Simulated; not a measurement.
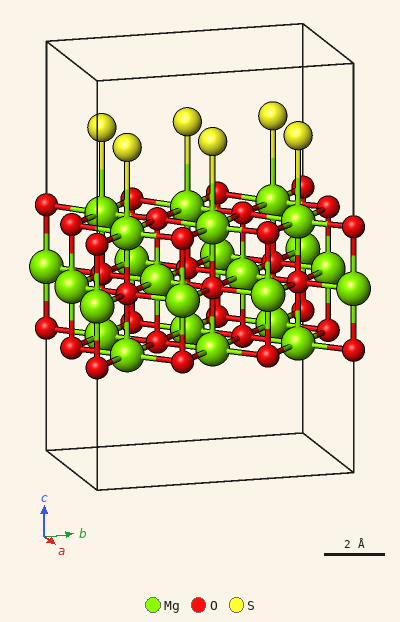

The structure as given in the input (ball-and-stick view of the 2 × 3 repeat of the cell, with the vacuum cut short, seen slightly off an axis). An atom can appear more than once, as a periodic image.

Geometry relaxation of Mg3SO3 (part 1 of 3)

System: Mg3SO3 (slab, 7 atoms in the cell).
Method: DFT PBE, scalar-relativistic, plane waves, PAW, PAW set soft_1, spin-polarised.

The structure derives from an entry of the Crystallography Open Database. The input holds or restrains some coordinates. Forces given for the steps count only the free coordinates.

Input:
```yaml
crystal:
  lattice:
    - [3.0085896345, 0.0, 0.0]
    - [0.0, 3.0085896345, 0.0]
    - [0.0, 0.0, 19.7799623498]
  atoms:
    - { symbol: Mg, position: [0.5, 0.5, 0.2022248541] }
    - { symbol: O, position: [0.0, 0.0, 0.2022248541] }
    - { symbol: Mg, position: [0.0, 0.0, 0.3100331121] }
    - { symbol: O, position: [0.5, 0.5, 0.3095409237] }
    - { symbol: Mg, position: [0.5, 0.5, 0.4161289127] }
    - { symbol: O, position: [0.0, 0.0, 0.4186035445] }
    - { symbol: S, position: [0.5, 0.5, 0.5661684053], spin: 2.0 }
basis:
  ecutwfc: 420
kpoints:
  mp_grid: { grid: [9, 9, 1] }
hamiltonian:
  xc: pbe
  pseudopotentials: { kind: paw, paw: { folder: soft_1 } }
scf:
  occupations: { method: gaussian, width: 0.05 }
output:
  forces: true
  eigenvalues: true
  populations: true
magnetization:
  spin_polarized: true
relax:
  adjacent_minimum: "off"
  f_tol: 0.025
  max_steps: 16
  constraints: [{ sites: [0, 1, 2, 3, 4, 5] }, { sites: [6], fix: xy }]
efield:
  axis: 3
  dipole_correction: true
  ramp_width: 0.04
```

Run as:
```bash
dft run input.yaml --threads 2 --pin off --max-ram 6144MiB --backend cpu --events-out ev --progress --plain --runs-dir out
```

What the program printed:
```
Engine: dft, x86_64-unknown-linux-gnu
Pseudopotentials: kind: paw
Pseudopotential: Mg, paw, valence charge 10, recommended cutoff 420 eV (normal), [file]
Pseudopotential: O, paw, valence charge 6, recommended cutoff 420 eV (normal), [file]
Pseudopotential: S, paw, valence charge 6, recommended cutoff 420 eV (normal), [file]
Functional definition: PBE
  parameter kappa = 0.804
  parameter beta = 0.06672455060314922
  exchange = pbe_x(kappa = kappa, mu = beta*pi^2/3)
  correlation = pbe_c(beta = beta)
Crystal: 7 atoms, lattice volume = 179.041 Å³
Basis set: ecut = 420 eV, 3443 PW (Γ), exchange–correlation on 48×48×270 points (8 copies of the dense FFT grid, shifted against one another)
Bands: 35, of which v1, the nominal top of the filled ones, is band 27 counted from 1 (26 counted from 0)
Symmetry: 8 space group operations
k-points: 15 of 81
Non-local potential: Mg, projectors of the file, l = 0: 3, l = 1: 2, l = 2: 1
Non-local potential: O, projectors of the file, l = 0: 2, l = 1: 2, l = 2: 1
Non-local potential: S, projectors of the file, l = 0: 2, l = 1: 2, l = 2: 1
PAW form: soft (Blöchl's): semilocal exchange-correlation on the pseudo side does not see the compensation charge
PAW one-centre angular grid: Mg, 110 points (default); XC on 64 Gauss nodes
PAW one-centre angular grid: O, 110 points (default); XC on 64 Gauss nodes
PAW one-centre angular grid: S, 110 points (default); XC on 64 Gauss nodes
Initial density: superposition of atomic densities (neutral atoms: chi_scale 0, normalization atom)
Starting moments: Σ|m| = 2 μB on 1 of 7 sites
Initial wavefunctions: pseudopotential atomic-orbital guess
Functional: x = pbe(κ = 0.804, μ = 0.2195149727645171), c = pbe(β = 0.06672455060314922)
SCF iter   1: F=—  HF=-8387.787271 eV  |F-HF|=—  |Δ(HF+E_count)|=         —  Δρ=5.25e-2 (↑5.25e-2 ↓5.07e-2)  dr2=2.19e1  dr2_m=2.68e-1  M=0.811 μB ∫|m|=0.837 μB  β_m=0.30  ethr=3.10e-3  p=0.000 e·Å  D=4.22e-6 V/Å  ΔV_dip=-0.00 eV  dr2_dipole=5.73e-2  V_vac-E_F(+/−)=6.50/6.50 eV  ⟨swp⟩=10.5  Hψ=5743  notcnv=0  defer=3
efield: sawtooth ramp at fractional position 0.8642 (placed from the atoms, in the widest stretch of the axis that holds none; the zero of the levels goes with the place), width 0.0400; the density the first Hamiltonian is built on has a dipole p = 0.000 e·Å; the dipole correction subtracts the counter field D = 4.22e-6 V/Å, which shifts the + side's vacuum level by -0.00 eV against the − side's; the planar-averaged density in the ramp window peaks in size at 9.6e-6 e/Å³
preconditioner: auto → LDOS  [metal: Δε(μ)=0.057 eV  Ē_g=11.796 eV  σ=0.050 eV  W_gap=0.49  n_scr=34 (ndim 8)  ℏωp=13.6 eV  f_vac=0.460  D(μ)=1.10/eV (n_scr^D=6)]
spin=Collinear: LDOS preconditioning applied to the charge; magnetization (m = ρ↑ − ρ↓) channel mixes plain (no charge-response kernel on spin).
SCF iter   2: F=—  HF=-8381.883026 eV  |F-HF|=—  |Δ(HF+E_count)|=    5.90e0  Δρ=1.83e-2 (↑1.83e-2 ↓1.52e-2)  dr2=1.59e0  dr2_m=1.86e-1  M=0.685 μB ∫|m|=0.692 μB  β_m=0.30  ethr=3.10e-3  p=-0.027 e·Å  D=-2.73e-2 V/Å  ΔV_dip=0.54 eV  dr2_dipole=2.35e-2  V_vac-E_F(+/−)=6.40/5.86 eV  ⟨swp⟩=3.5  Hψ=2329  notcnv=0  defer=60  κ⁻¹=1.0e0(r=1)
preconditioner: auto → Resta (q_TF=auto, 2.234 Å⁻¹)  ε∞=2.4  [insulator: Δε(μ)=0.092 eV  Ē_g=12.837 eV  σ=0.050 eV  W_gap=0.77  n_scr=34 (ndim 8)  ℏωp=15.2 eV  f_vac=0.468  D(μ)=1.33/eV (n_scr^D=6)  ε∞_Penn≈2.4  vacuum switching on, ρ_ref=1.2e-2 e/Å³]
spin=Collinear: Resta preconditioning applied to the charge; magnetization (m = ρ↑ − ρ↓) channel mixes plain (no charge-response kernel on spin).
SCF iter   3: F=—  HF=-8381.802895 eV  |F-HF|=—  |Δ(HF+E_count)|=   8.01e-2  Δρ=1.88e-2 (↑1.28e-2 ↓1.88e-2)  dr2=2.45e0  dr2_m=1.34e-1  M=0.681 μB ∫|m|=0.688 μB  β_m=0.30  ethr=2.95e-3  p=-0.014 e·Å  D=-1.40e-2 V/Å  ΔV_dip=0.28 eV  dr2_dipole=9.80e-1  V_vac-E_F(+/−)=6.17/5.90 eV  ⟨swp⟩=2.7  Hψ=1483  notcnv=0  defer=66  κ⁻¹=2.3e-1(r=2)
SCF iter   4: F=—  HF=-8381.836331 eV  |F-HF|=—  |Δ(HF+E_count)|=   3.34e-2  Δρ=1.12e-2 (↑1.12e-2 ↓9.43e-3)  dr2=5.32e-1  dr2_m=5.04e-2  M=0.667 μB ∫|m|=0.671 μB  β_m=0.30  ethr=2.95e-3  p=-0.068 e·Å  D=-6.83e-2 V/Å  ΔV_dip=1.35 eV  dr2_dipole=2.15e-2  V_vac-E_F(+/−)=6.70/5.35 eV  ⟨swp⟩=2.5  Hψ=1425  notcnv=0  defer=64  κ⁻¹=2.9e-3(r=3)
SCF iter   5: F=—  HF=-8381.809203 eV  |F-HF|=—  |Δ(HF+E_count)|=   2.71e-2  Δρ=5.21e-3 (↑4.96e-3 ↓5.21e-3)  dr2=2.27e-2  dr2_m=3.80e-2  M=0.667 μB ∫|m|=0.669 μB  β_m=0.30  ethr=9.86e-4  p=-0.112 e·Å  D=-1.13e-1 V/Å  ΔV_dip=2.24 eV  dr2_dipole=1.09e-3  V_vac-E_F(+/−)=6.82/4.58 eV  ⟨swp⟩=3.9  Hψ=1506  notcnv=0  defer=61  κ⁻¹=1.0e-4(r=4)
SCF iter   6: F=—  HF=-8381.844193 eV  |F-HF|=—  |Δ(HF+E_count)|=   3.50e-2  Δρ=7.11e-3 (↑3.26e-3 ↓7.11e-3)  dr2=3.02e-1  dr2_m=3.89e-2  M=0.625 μB ∫|m|=0.629 μB  β_m=1.00  ethr=4.21e-5  p=-0.109 e·Å  D=-1.10e-1 V/Å  ΔV_dip=2.18 eV  dr2_dipole=8.11e-2  V_vac-E_F(+/−)=6.74/4.56 eV  ⟨swp⟩=2.9  Hψ=1825  notcnv=0  defer=59
Mixer restart at iter 6: flushing history
spin-set hold released at iteration 6 (site moments contracting): the magnetisation degrees of freedom join the quasi-Newton model from the next iteration; the mixer history was flushed
SCF iter   7: F=—  HF=-8381.913607 eV  |F-HF|=—  |Δ(HF+E_count)|=   6.94e-2  Δρ=5.87e-3 (↑3.11e-3 ↓5.87e-3)  dr2=3.84e-1  dr2_m=1.28e-2  M=0.411 μB ∫|m|=0.429 μB  β_m=0.95  ethr=4.21e-5  p=-0.160 e·Å  D=-1.61e-1 V/Å  ΔV_dip=3.19 eV  dr2_dipole=1.16e-1  V_vac-E_F(+/−)=7.13/3.94 eV  ⟨swp⟩=5.5  Hψ=2169  notcnv=0  defer=61  κ⁻¹=1.0e0(r=1)
density mixer auto → broyden: gapped, with many states about μ (density of states about μ 0.87 of a free-electron gas's, 34 screened modes)
SCF iter   8: F=—  HF=-8381.865210 eV  |F-HF|=—  |Δ(HF+E_count)|=   4.84e-2  Δρ=1.89e-3 (↑1.76e-3 ↓1.89e-3)  dr2=8.10e-2  dr2_m=1.94e-3  M=0.469 μB ∫|m|=0.476 μB  β_m=1.20  ethr=4.21e-5  p=-0.131 e·Å  D=-1.32e-1 V/Å  ΔV_dip=2.61 eV  dr2_dipole=2.87e-2  V_vac-E_F(+/−)=7.02/4.41 eV  ⟨swp⟩=3.8  Hψ=1909  notcnv=0  defer=60  κ⁻¹=3.6e-3(r=2)
SCF iter   9: F=—  HF=-8381.869408 eV  |F-HF|=—  |Δ(HF+E_count)|=   4.20e-3  Δρ=4.61e-3 (↑1.54e-3 ↓4.61e-3)  dr2=3.28e-1  dr2_m=7.66e-3  M=0.625 μB ∫|m|=0.627 μB  β_m=1.20  ethr=4.21e-5  p=-0.112 e·Å  D=-1.13e-1 V/Å  ΔV_dip=2.23 eV  dr2_dipole=9.61e-2  V_vac-E_F(+/−)=6.87/4.64 eV  ⟨swp⟩=3.3  Hψ=1672  notcnv=0  defer=59  κ⁻¹=2.3e-3(r=3)
SCF iter  10: F=—  HF=-8381.864299 eV  |F-HF|=—  |Δ(HF+E_count)|=   5.11e-3  Δρ=1.72e-3 (↑7.87e-4 ↓1.72e-3)  dr2=4.36e-2  dr2_m=1.18e-3  M=0.473 μB ∫|m|=0.482 μB  β_m=1.20  ethr=4.21e-5  p=-0.126 e·Å  D=-1.27e-1 V/Å  ΔV_dip=2.51 eV  dr2_dipole=1.47e-2  V_vac-E_F(+/−)=6.99/4.48 eV  ⟨swp⟩=2.8  Hψ=1415  notcnv=0  defer=56  κ⁻¹=9.8e-5(r=4)
SCF iter  11: F=—  HF=-8381.862176 eV  |F-HF|=—  |Δ(HF+E_count)|=   2.12e-3  Δρ=6.14e-4 (↑3.62e-4 ↓6.14e-4)  dr2=6.20e-3  dr2_m=8.22e-5  M=0.492 μB ∫|m|=0.500 μB  β_m=1.20  ethr=4.21e-5  p=-0.120 e·Å  D=-1.21e-1 V/Å  ΔV_dip=2.40 eV  dr2_dipole=2.03e-3  V_vac-E_F(+/−)=6.95/4.55 eV  ⟨swp⟩=1.1  Hψ=1048  notcnv=0  defer=56  κ⁻¹=4.0e-5(r=5)
SCF iter  12: F=—  HF=-8381.861967 eV  |F-HF|=—  |Δ(HF+E_count)|=   2.09e-4  Δρ=3.44e-4 (↑2.41e-4 ↓3.44e-4)  dr2=9.17e-4  dr2_m=8.91e-6  M=0.500 μB ∫|m|=0.507 μB  β_m=1.20  ethr=1.15e-5  p=-0.119 e·Å  D=-1.20e-1 V/Å  ΔV_dip=2.37 eV  dr2_dipole=2.34e-4  V_vac-E_F(+/−)=6.94/4.57 eV  ⟨swp⟩=1.2  Hψ=1033  notcnv=0  defer=56  κ⁻¹=3.4e-6(r=6)
SCF iter  13: F=—  HF=-8381.861969 eV  |F-HF|=—  |Δ(HF+E_count)|=   2.31e-6  Δρ=2.42e-4 (↑1.79e-4 ↓2.42e-4)  dr2=1.01e-3  dr2_m=2.46e-5  M=0.498 μB ∫|m|=0.507 μB  β_m=1.20  ethr=1.70e-6  p=-0.119 e·Å  D=-1.20e-1 V/Å  ΔV_dip=2.38 eV  dr2_dipole=3.20e-4  V_vac-E_F(+/−)=6.94/4.56 eV  ⟨swp⟩=1.4  Hψ=1013  notcnv=0  defer=56  κ⁻¹=1.7e-6(r=7)
SCF iter  14: F=—  HF=-8381.861951 eV  |F-HF|=—  |Δ(HF+E_count)|=   1.79e-5  Δρ=5.49e-5 (↑3.07e-5 ↓5.49e-5)  dr2=2.32e-5  dr2_m=1.91e-6  M=0.504 μB ∫|m|=0.512 μB  β_m=1.20  ethr=1.70e-6  p=-0.119 e·Å  D=-1.20e-1 V/Å  ΔV_dip=2.37 eV  dr2_dipole=3.55e-6  V_vac-E_F(+/−)=6.94/4.57 eV  ⟨swp⟩=1.0  Hψ=1006  notcnv=0  defer=56  κ⁻¹=1.3e-6(r=8)
SCF iter  15: F=—  HF=-8381.861957 eV  |F-HF|=—  |Δ(HF+E_count)|=   5.80e-6  Δρ=4.18e-5 (↑4.18e-5 ↓4.10e-5)  dr2=7.44e-6  dr2_m=2.05e-6  M=0.508 μB ∫|m|=0.517 μB  β_m=1.20  ethr=2.89e-8  p=-0.118 e·Å  D=-1.20e-1 V/Å  ΔV_dip=2.37 eV  dr2_dipole=2.43e-6  V_vac-E_F(+/−)=6.94/4.57 eV  ⟨swp⟩=16.4  Hψ=5758  notcnv=0  κ⁻¹=4.9e-7(r=8)
SCF iter  16: F=—  HF=-8381.861960 eV  |F-HF|=—  |Δ(HF+E_count)|=   2.42e-6  Δρ=5.89e-5 (↑1.62e-5 ↓5.89e-5)  dr2=2.65e-5  dr2_m=1.44e-6  M=0.508 μB ∫|m|=0.516 μB  β_m=1.20  ethr=1.38e-8  p=-0.119 e·Å  D=-1.20e-1 V/Å  ΔV_dip=2.37 eV  dr2_dipole=7.32e-6  V_vac-E_F(+/−)=6.94/4.57 eV  ⟨swp⟩=6.4  Hψ=3377  notcnv=0  κ⁻¹=1.1e-7(r=8)
SCF iter  17: F=—  HF=-8381.861960 eV  |F-HF|=—  |Δ(HF+E_count)|=   3.72e-9  Δρ=2.86e-5 (↑2.02e-5 ↓2.86e-5)  dr2=2.68e-6  dr2_m=5.41e-7  M=0.510 μB ∫|m|=0.518 μB  β_m=1.20  ethr=1.38e-8  p=-0.119 e·Å  D=-1.20e-1 V/Å  ΔV_dip=2.37 eV  dr2_dipole=2.01e-7  V_vac-E_F(+/−)=6.94/4.57 eV  ⟨swp⟩=4.5  Hψ=3115  notcnv=0  κ⁻¹=1.6e-7(r=8)
SCF iter  18: F=—  HF=-8381.861960 eV  |F-HF|=—  |Δ(HF+E_count)|=   7.65e-7  Δρ=7.31e-6 (↑5.87e-6 ↓7.31e-6)  dr2=5.37e-7  dr2_m=3.04e-8  M=0.512 μB ∫|m|=0.521 μB  β_m=1.20  ethr=4.96e-9  p=-0.119 e·Å  D=-1.20e-1 V/Å  ΔV_dip=2.37 eV  dr2_dipole=2.36e-7  V_vac-E_F(+/−)=6.94/4.57 eV  ⟨swp⟩=7.3  Hψ=3704  notcnv=0  κ⁻¹=3.4e-7(r=8)
SCF iter  19: F=-8381.861960 eV  HF=-8381.861960 eV  |F-HF|=1.37e-8  |Δ(HF+E_count)|=   4.46e-8  Δρ=5.33e-6 (↑4.39e-6 ↓5.33e-6)  dr2=5.82e-8  dr2_m=2.20e-8  M=0.512 μB ∫|m|=0.521 μB  ethr=9.94e-10  p=-0.119 e·Å  D=-1.20e-1 V/Å  ΔV_dip=2.37 eV  dr2_dipole=8.74e-9  V_vac-E_F(+/−)=6.94/4.57 eV  ⟨swp⟩=5.7  Hψ=2832  notcnv=0
SCF 1 converged in 19 iterations: F = -8381.861960 eV  dr2 = 5.82e-8
  greatest PAW one-centre occupation: 1.000 electrons in one spin orbital (limit 2), on the Mg atom at site 2 (counted from 0), in its partial waves of l = 0
relax step   1: F+E_penalty+E_count = -8381.86196040 eV  Δ(F+E_penalty+E_count) = +0.000e0 eV  max|allowed force component| = 4.132e-2 eV/Å  Δτ_max = 0.0000 Å  (19 SCF iters, dr2 threshold 1.56e-5 eV, accepted)
Initial density: handed on by an earlier stage of this run
Starting moments: Σ|m| = 2 μB on 1 of 7 sites; this step starts from the density that it was given
Initial wavefunctions: those handed on with the density
iter 1 solved again at ethr=4.77e-6 eV; its pass at ethr=3.10e-3 eV (dr2=2.58e-3 eV) is discarded
```

Cost: the PBE relaxation behind this (7 atoms in its input) took 33 s (wall time) on 2 threads of Intel Xeon 6975P-C (Granite Rapids), with a peak memory of 0.51 GiB. The host was shared, so the time is rough. The program was a development build.
